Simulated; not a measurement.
# Charge states of V_S in Al₂HgS₄

An S vacancy (V_S) in Al₂HgS₄ (Fd3̄m), in a supercell of 56 atoms, by LDA, at geometries from PBEsol. Formation energies are given with chemical potentials of the pure elements. For S this is the S-rich limit, where the defect costs the most; other conditions shift all charge states alike. The solid line is the lowest formation energy, dotted lines continue each charge state, and the slope is the charge.

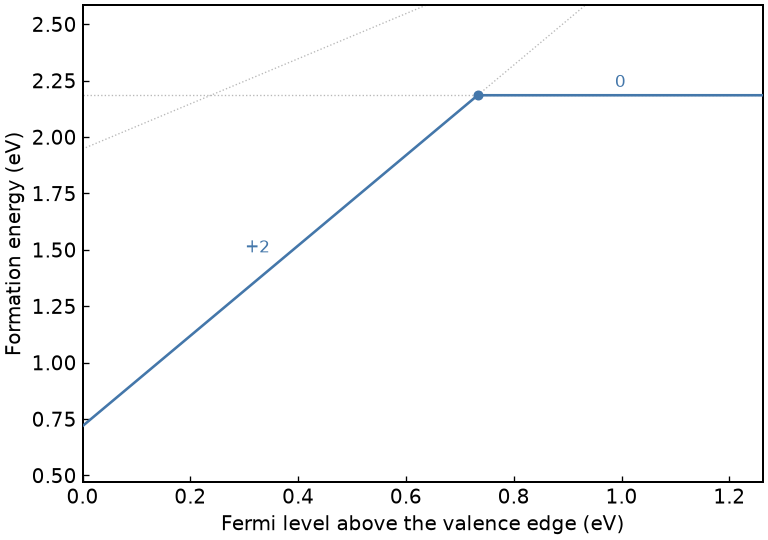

## Exercises

1. Which charge state is the lowest with the Fermi level 0.8 eV above the valence edge, and what does the defect cost there?
2. Where is the level ε(+2/0)?

## Answers

1. 0, at 2.19 eV.
2. 0.73 eV above the valence edge, which is 0.53 eV below the conduction edge.

Charge states from +2 to −1 were run. In charge state −1 carriers would sit in a band of the host, so it is left out. The corrections for finite cell size reach 0.14 eV. LDA gives a gap of 1.26 eV, probably less than the measured one, and it can misplace deep levels by several tenths of an eV. Whether Al₂HgS₄ takes this structure at room conditions isn't tested here.

Values given without a source come from calculations.

Wall times in the study that this comes from, which may hold more runs than are used here, all on 4 threads of Arm Neoverse V1, shared host:

| run | level | formula | atoms | charge | k-mesh | cutoff | wall time |
| --- | --- | --- | --- | --- | --- | --- | --- |
| SCF and fields at the nuclei | LDA, spin-polarised | Al16Hg8S31 | 55 | -1 | 1×1×1 | 420 eV | 51 s |
| SCF | LDA | Al16Hg8S31 | 55 | 0 | 1×1×1 | 420 eV | 21 s |
| SCF and fields at the nuclei | LDA, spin-polarised | Al16Hg8S31 | 55 | +1 | 1×1×1 | 420 eV | 50 s |
| SCF | LDA | Al16Hg8S31 | 55 | +2 | 1×1×1 | 420 eV | 22 s |
| SCF | LDA | Al2HgS4 | 56 | 0 | 1×1×1 | 420 eV | 14 s |
| SCF and bands | LDA | Al2HgS4 | 14 | 0 | 5×5×5 | 420 eV | 37 s |
| place-levels (post-processing) | LDA | Al16Hg8S31 | 55 | 0 | – | – | 0.28 s |

Each time is that of one step. Some steps read the files of earlier runs, which need not all be listed here.
